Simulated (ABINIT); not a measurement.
# Bands of RbCl along high-symmetry lines

RbCl in the cubic space group Fm3̄m; a = 6.579 Å. These bands were computed with PBE in ABINIT (a plane-wave cutoff of 680 eV). Dots are the computed points. Zero is the top of the valence band.

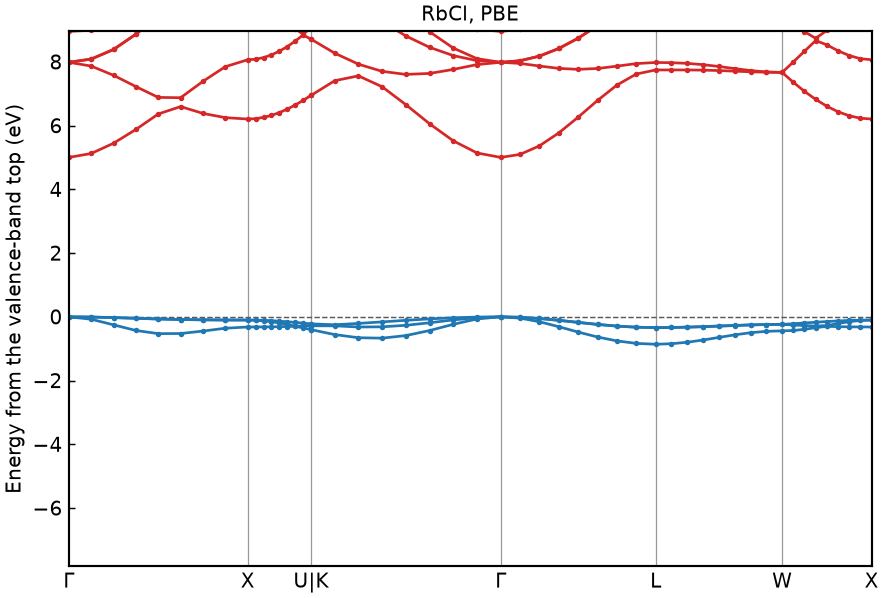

Both band edges lie at Γ on this path. The gap is 5.00 eV and direct on this path, to within 0.01 eV. The uppermost set of filled bands, three in number, spans 0.9 eV on these lines. Gaps from PBE tend to fall short of measured ones, often by a third or more.

```
point  highest filled (eV)  lowest empty (eV)  difference (eV)
    Γ                 0.00               5.00             5.00
    X                −0.10               6.21             6.31
    U                −0.22               6.95             7.17
    K                −0.22               6.95             7.17
    L                −0.34               7.75             8.09
    W                −0.24               7.67             7.91
```

Wall times in the study that this comes from, which may hold more runs than are used here (ABINIT, PBE, RbCl, 2 atoms, cutoff 25 Ha), all on 4 MPI ranks of Intel Xeon Platinum 8488C (Sapphire Rapids), shared host:

| run | k-mesh | wall time |
| --- | --- | --- |
| SCF | 6×6×6 | 6.1 s |
| bands | – | 10 s |

Each time is that of one step. Some steps read the files of earlier runs, which need not all be listed here.
